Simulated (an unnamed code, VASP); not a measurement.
# CoPS3 in two plane-wave programs

Aim: how closely do two programs agree when they are given the same cell, functional and k mesh?

Method: plane waves, with VASP 6.6.1 beside it; single point at PBE, DFT+U, in the unnamed code.

## (1) Starting point

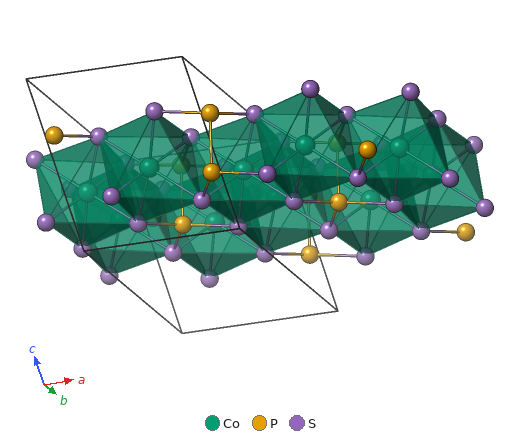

The starting structure, seen from a free direction (cobalt teal, phosphorus orange, sulfur purple). 2×1×1 cells are drawn. This picture shows the conventional cell, with its axes. Some periodic images of atoms are drawn too.

Coordinates:

```
Co P S
1.0
     2.88521   -4.99643    0.00000
     2.88521    4.99643    0.00000
    -1.92947    0.00000    6.58267
Co P S
2 2 6
Direct
  0.33328 0.66672 0.50000
  0.66672 0.33328 0.50000
  0.05566 0.05566 0.66432
  0.94434 0.94434 0.33568
  0.07270 0.42739 0.71739
  0.57261 0.92730 0.28261
  0.28110 0.28110 0.28185
  0.71890 0.71890 0.71815
  0.42739 0.07270 0.71739
  0.92730 0.57261 0.28261
```

## (2) VASP: single point, PBE, DFT+U

With cell and atoms fixed, the geometry can't cause a difference; cores, projectors, grids and the points listed under the comparison can.

Lines of VASP's logs that name or quote its potential files are left out.

File INCAR:

```
SYSTEM = CoPS3
PREC = Normal
ENCUT = 350
EDIFF = 1E-06
NELM = 150
ISMEAR = -1
SIGMA = 0.02
LREAL = .FALSE.
ALGO = Normal
GGA = PE
NBANDS = 42
ISPIN = 2
MAGMOM = 3 3 0 0 0 0 0 0 0 0
LDAU = .TRUE.
LDAUTYPE = 2
LDAUL = 2 -1 -1
LDAUU = 3.5 0 0
LDAUJ = 0 0 0
LDAUPRINT = 1
LASPH = .TRUE.
LMAXMIX = 4
LORBIT = 11
LWAVE = .FALSE.
LCHARG = .TRUE.
KPAR = 4
AMIX = 0.2
BMIX = 1E-04
AMIX_MAG = 0.8
BMIX_MAG = 1E-04
```

File POSCAR:

```
CoPS3
1.0
    2.8852120000     -4.9964340000      0.0000000000
    2.8852120000      4.9964340000      0.0000000000
   -1.9294690000      0.0000000000      6.5826710000
Co P S
2 2 6
Direct
    0.3332840000      0.6667160000      0.5000000000
    0.6667160000      0.3332840000      0.5000000000
    0.0556550000      0.0556550000      0.6643210000
    0.9443450000      0.9443450000      0.3356790000
    0.0727000000      0.4273870000      0.7173930000
    0.5726130000      0.9273000000      0.2826070000
    0.2811000000      0.2811000000      0.2818470000
    0.7189000000      0.7189000000      0.7181530000
    0.4273870000      0.0727000000      0.7173930000
    0.9273000000      0.5726130000      0.2826070000
```

File KPOINTS:

```
Automatic mesh
0
Gamma
6 6 6
0 0 0
```

PAW data sets: Co, P and S (PBE family, release 64).

Launch:

```
> mpirun -np 4 vasp_std
```

Numbers of over 12 decimals in the logs are rounded to 6 here.

Output:

```text
[banner, memory and clock lines left out]
running    4 mpi-ranks, on    1 nodes
 distrk:  each k-point on    1 cores,    4 groups
 distr:  one band on    1 cores,    1 groups

 POSCAR found type information on POSCAR CoP S
 POSCAR found :  3 types and      10 ions
 LDA part: xc-table for (Slater+PW92), standard interpolation
 POSCAR, INCAR and KPOINTS ok, starting setup
 FFT: planning ... GRIDC
 FFT: planning ... GRID_SOFT
 FFT: planning ... GRID
 WAVECAR not read
 entering main loop
       N       E                     dE             d eps       ncg     rms          rms(c)
DAV:   1     0.420884999581E+03    0.42088E+03   -0.21586E+04 11424   0.104E+03
DAV:   2     0.305130802950E+01   -0.41783E+03   -0.39657E+03 12326   0.274E+02
DAV:   3    -0.471502905776E+02   -0.50202E+02   -0.48749E+02 14766   0.107E+02
DAV:   4    -0.491508710309E+02   -0.20006E+01   -0.19634E+01 14448   0.233E+01
DAV:   5    -0.492299718284E+02   -0.79101E-01   -0.78762E-01 15892   0.453E+00    0.347E+01
DAV:   6    -0.484670213116E+02    0.76295E+00   -0.49091E+01 15810   0.794E+01    0.332E+01
DAV:   7    -0.460890105813E+02    0.23780E+01   -0.83824E+00 15396   0.551E+01    0.202E+01
DAV:   8    -0.470748400615E+02   -0.98583E+00   -0.62686E+00 16708   0.170E+01    0.132E+01
DAV:   9    -0.472033442015E+02   -0.12850E+00   -0.17508E+00 16606   0.171E+01    0.670E+00
DAV:  10    -0.473048162539E+02   -0.10147E+00   -0.62935E-01 16996   0.100E+01    0.321E+00
DAV:  11    -0.474427531876E+02   -0.13794E+00   -0.28832E-01 16802   0.526E+00    0.149E+00
DAV:  12    -0.474946502547E+02   -0.51897E-01   -0.73703E-02 14854   0.204E+00    0.844E-01
DAV:  13    -0.475134008932E+02   -0.18751E-01   -0.91509E-03 16238   0.826E-01    0.635E-01
DAV:  14    -0.475272992383E+02   -0.13898E-01   -0.50065E-03 17654   0.826E-01    0.353E-01
DAV:  15    -0.475319394217E+02   -0.46402E-02   -0.41550E-03 16786   0.598E-01    0.161E-01
DAV:  16    -0.475322741919E+02   -0.33477E-03   -0.11318E-03 13232   0.422E-01    0.761E-02
DAV:  17    -0.475324032879E+02   -0.12910E-03   -0.25798E-04 15034   0.126E-01    0.569E-02
DAV:  18    -0.475324332028E+02   -0.29915E-04   -0.57918E-05 15912   0.674E-02    0.319E-02
DAV:  19    -0.475324477310E+02   -0.14528E-04   -0.41267E-05 15932   0.732E-02    0.169E-02
DAV:  20    -0.475324512624E+02   -0.35314E-05   -0.98212E-06 14402   0.276E-02    0.737E-03
DAV:  21    -0.475324524799E+02   -0.12175E-05   -0.21218E-06  6442   0.123E-02    0.482E-03
DAV:  22    -0.475324533504E+02   -0.87042E-06   -0.18451E-06  6786   0.984E-03
   1 F= -.47532453E+02 E0= -.47532453E+02  d E =-.572968E-10  mag=     5.9999
```

Parts of OUTCAR (step 2):

```text
ion  position               nearest neighbor table
   1  0.333  0.667  0.500-   9 2.35  10 2.35   5 2.35   6 2.35   7 2.36   8 2.36
   2  0.667  0.333  0.500-   5 2.35   6 2.35   9 2.35  10 2.35   7 2.36   8 2.36
   3  0.056  0.056  0.664-   5 2.07   9 2.07   8 2.08   4 2.16
   4  0.944  0.944  0.336-   6 2.07  10 2.07   7 2.08   3 2.16
   5  0.073  0.427  0.717-   3 2.07   2 2.35   1 2.35
   6  0.573  0.927  0.283-   4 2.07   2 2.35   1 2.35
   7  0.281  0.281  0.282-   4 2.08   2 2.36   1 2.36
   8  0.719  0.719  0.718-   3 2.08   2 2.36   1 2.36
   9  0.427  0.073  0.717-   3 2.07   1 2.35   2 2.35
  10  0.927  0.573  0.283-   4 2.07   1 2.35   2 2.35

  LATTYP: Found a base centered monoclinic cell.
 ALAT       =     5.7704240000
 B/A-ratio  =     1.7317389502
 C/A-ratio  =     1.1887552063
 COS(beta)  =    -0.2812792192

 Subroutine GETGRP returns: Found  4 space group operations
 (whereof  4 operations were pure point group operations)

The static configuration has the point symmetry C_2h.

 Found     68 irreducible k-points:

   k-points           NKPTS =     68   k-points in BZ     NKDIM =     68   number of bands    NBANDS=     42

   dimension x,y,z NGX =    28 NGY =   28 NGZ =   32
   dimension x,y,z NGXF=    56 NGYF=   56 NGZF=   64

   ENCUT  =  350.0 eV  25.72 Ry    5.07 a.u.   8.80  8.80 10.46*2*pi/ulx,y,z

   NELECT =      64.0000    total number of electrons

 k-points in reciprocal lattice and weights: Automatic mesh
   0.00000000  0.00000000  0.00000000       0.005
   0.16666667  0.00000000  0.00000000       0.019
   0.33333333  0.00000000  0.00000000       0.019
   0.50000000  0.00000000  0.00000000       0.009
   0.16666667  0.16666667  0.00000000       0.009
   0.33333333  0.16666667  0.00000000       0.019
   0.50000000  0.16666667 -0.00000000       0.019
  -0.33333333  0.16666667 -0.00000000       0.019
  -0.16666667  0.16666667  0.00000000       0.009
[...]
-0.33333333  0.33333333  0.50000000       0.009
   0.50000000  0.50000000  0.50000000       0.005

atom =   1  type =  1  l = 2

 onsite density matrix

spin component  1

  0.9545  0.0258  0.0000 -0.0000 -0.0000
[...]
o =  0.9376  v = -0.8368  0.5475  0.0000 -0.0000 -0.0000  0.0000  0.0000  0.0000  0.0000  0.0000      0.0000  0.0000  0.0000  0.0000  0.0000  0.0000  0.0000  0.0000  0.0000  0.0000
  o =  0.9377  v =  0.0000  0.0000  0.0105  0.5500  0.8351  0.0000  0.0000  0.0000  0.0000  0.0000      0.0000  0.0000  0.0000  0.0000  0.0000  0.0000  0.0000  0.0000  0.0000  0.0000
  o =  0.9582  v =  0.0000  0.0000 -0.9999  0.0063  0.0084  0.0000  0.0000  0.0000  0.0000  0.0000      0.0000  0.0000  0.0000  0.0000  0.0000  0.0000  0.0000  0.0000  0.0000  0.0000
  o =  0.9940  v = -0.5475 -0.8368 -0.0000  0.0000  0.0000  0.0000  0.0000  0.0000  0.0000  0.0000      0.0000  0.0000  0.0000  0.0000  0.0000  0.0000  0.0000  0.0000  0.0000  0.0000
  o =  0.9940  v =  0.0000 -0.0000  0.0006  0.8352 -0.5500  0.0000  0.0000  0.0000  0.0000  0.0000      0.0000  0.0000  0.0000  0.0000  0.0000  0.0000  0.0000  0.0000  0.0000  0.0000

 average (electrostatic) potential at core
       1 -83.8315       2 -83.8315       3 -85.2432       4 -85.2432       5 -86.5549
       6 -86.5549       7 -86.5734       8 -86.5734       9 -86.5549      10 -86.5549

 E-fermi :   5.7574

 spin component 1
 k-point     1 :       0.0000    0.0000    0.0000
  band No.  band energies     occupation
    ...
     31       3.7211      1.00000
     32       4.1634      1.00000
     33       4.2405      1.00000
     34       5.0074      1.00000
     35       5.0278      1.00000
     36       6.9108      0.00000
     37       7.4007      0.00000
     38       8.3903      0.00000
     39       8.4774      0.00000
     40       8.8175      0.00000
    ...

 k-point     2 :       0.1667    0.0000    0.0000
  band No.  band energies     occupation
    ...
     31       3.4882      1.00000
     32       4.2928      1.00000
     33       4.3780      1.00000
     34       4.5194      1.00000
     35       4.9032      1.00000
     36       7.2341      0.00000
     37       7.6490      0.00000
     38       8.5288      0.00000
     39       8.5614      0.00000
     40       8.7261      0.00000
    ...

 k-point     3 :       0.3333    0.0000    0.0000
  band No.  band energies     occupation
    ...
     31       3.4128      1.00000
     32       4.1427      1.00000
     33       4.2762      1.00000
     34       4.6343      1.00000
     35       4.8265      1.00000
     36       7.3566      0.00000
     37       7.4835      0.00000
     38       8.4115      0.00000
     39       8.6296      0.00000
     40       8.8947      0.00000
    ...

 k-point     4 :       0.5000    0.0000    0.0000
  band No.  band energies     occupation
    ...
     31       3.5782      1.00000
     32       3.9624      1.00000
     33       4.1444      1.00000
     34       4.7643      1.00000
     35       4.9839      1.00000
     36       7.1131      0.00000
     37       7.3097      0.00000
     38       8.2558      0.00000
     39       8.6315      0.00000
     40       8.6366      0.00000
    ...

 k-point     5 :       0.1667    0.1667    0.0000
  band No.  band energies     occupation
    ...
     31       3.3642      1.00000
     32       3.8527      1.00000
     33       4.5292      1.00000
     34       4.5392      1.00000
     35       4.8469      1.00000
     36       7.2654      0.00000
     37       7.4302      0.00000
     38       8.5895      0.00000
     39       8.6776      0.00000
     40       8.7379      0.00000
    ...

 k-point     6 :       0.3333    0.1667    0.0000
  band No.  band energies     occupation
    ...
     31       3.4677      1.00000
     32       4.0472      1.00000
     33       4.2820      1.00000
     34       4.6577      1.00000
     35       5.0164      1.00000
     36       6.9590      0.00000
     37       7.1725      0.00000
     38       8.1652      0.00000
     39       8.5264      0.00000
     40       8.6618      0.00000
    ...

  Total        7.3016658      7.2873785     10.2549700      0.0000000      0.0000000      0.0060669
  in kB       61.6399823     61.5193696     86.5715010      0.0000000      0.0000000      0.0512159
  external PRESSURE =      69.9102843 kB  Pullay stress =       0.0000000 kB

  energy-cutoff  :      350.00
  volume of cell :      189.79
      direct lattice vectors                 reciprocal lattice vectors
     2.885212000 -4.996434000  0.000000000     0.173297491 -0.100071371  0.050795815
     2.885212000  4.996434000  0.000000000     0.173297491  0.100071371  0.050795815
    -1.929469000  0.000000000  6.582671000     0.000000000  0.000000000  0.151914018

 POSITION                                       TOTAL-FORCE (eV/Angst)
 -----------------------------------------------------------------------------------
      1.92048      1.66597      3.29134         0.000000     -0.008795      0.000000
      1.92048     -1.66597      3.29134         0.000000      0.008795      0.000000
     -0.96063      0.00000      4.37301        -0.008166      0.000000      0.009028
      4.80159      0.00000      2.20966         0.008166      0.000000     -0.009028
      0.05867      1.77217      4.72236        -0.471389     -0.843536      1.160746
      3.78229      1.77217      1.86031         0.471389     -0.843536     -1.160746
      1.07825      0.00000      1.85531        -0.967630      0.000000     -1.140359
      2.76270      0.00000      4.72736         0.967630      0.000000      1.140359
      0.05867     -1.77217      4.72236        -0.471389      0.843536      1.160746
      3.78229     -1.77217      1.86031         0.471389      0.843536     -1.160746
 -----------------------------------------------------------------------------------
    total drift:                               -0.000000     -0.000000      0.000000

  FREE ENERGIE OF THE ION-ELECTRON SYSTEM (eV)
  ---------------------------------------------------
  free  energy   TOTEN  =       -47.5324533504 eV

  energy  without entropy=      -47.5324533503  energy(sigma->0) =      -47.53245335

 total charge
# of ion       s       p       d       tot
------------------------------------------
    1        0.382   0.488   7.211   8.081
    2        0.382   0.488   7.211   8.081
    3        1.001   1.418   0.000   2.419
    4        1.001   1.418   0.000   2.419
    5        1.360   2.371   0.000   3.732
    6        1.360   2.371   0.000   3.732
    7        1.360   2.372   0.000   3.731
    8        1.360   2.372   0.000   3.731
    9        1.360   2.371   0.000   3.732
   10        1.360   2.371   0.000   3.732
--------------------------------------------------
tot         10.927  18.040  14.423  43.390

 magnetization (x)
# of ion       s       p       d       tot
------------------------------------------
    1        0.014   0.013   2.403   2.431
    2        0.014   0.013   2.403   2.431
    3        0.002   0.016   0.000   0.017
    4        0.002   0.016   0.000   0.017
    5        0.013   0.084   0.000   0.096
    6        0.013   0.084   0.000   0.096
    7        0.013   0.083   0.000   0.096
    8        0.013   0.083   0.000   0.096
    9        0.013   0.084   0.000   0.096
   10        0.013   0.084   0.000   0.096
--------------------------------------------------
tot          0.107   0.560   4.807   5.474

[... 6 further parts left out ...]
```

The run ends at a pressure of 6.99 GPa, with forces up to 1.5 eV/Å.

(Continued in part 2 of 2.)

[Lines on the potential files, build, host, timing and source positions are cut from VASP's logs without a mark.]

[Logs are printed without paths, hosts, clocks, repeated set-up lines and the standing remarks that a program may print on its own settings, such as how far it seeks lower states.]

[Hosts, paths, dates, database ids (printed as entryN), source tags and the programs' standing remarks are cut or masked in the printed files.]
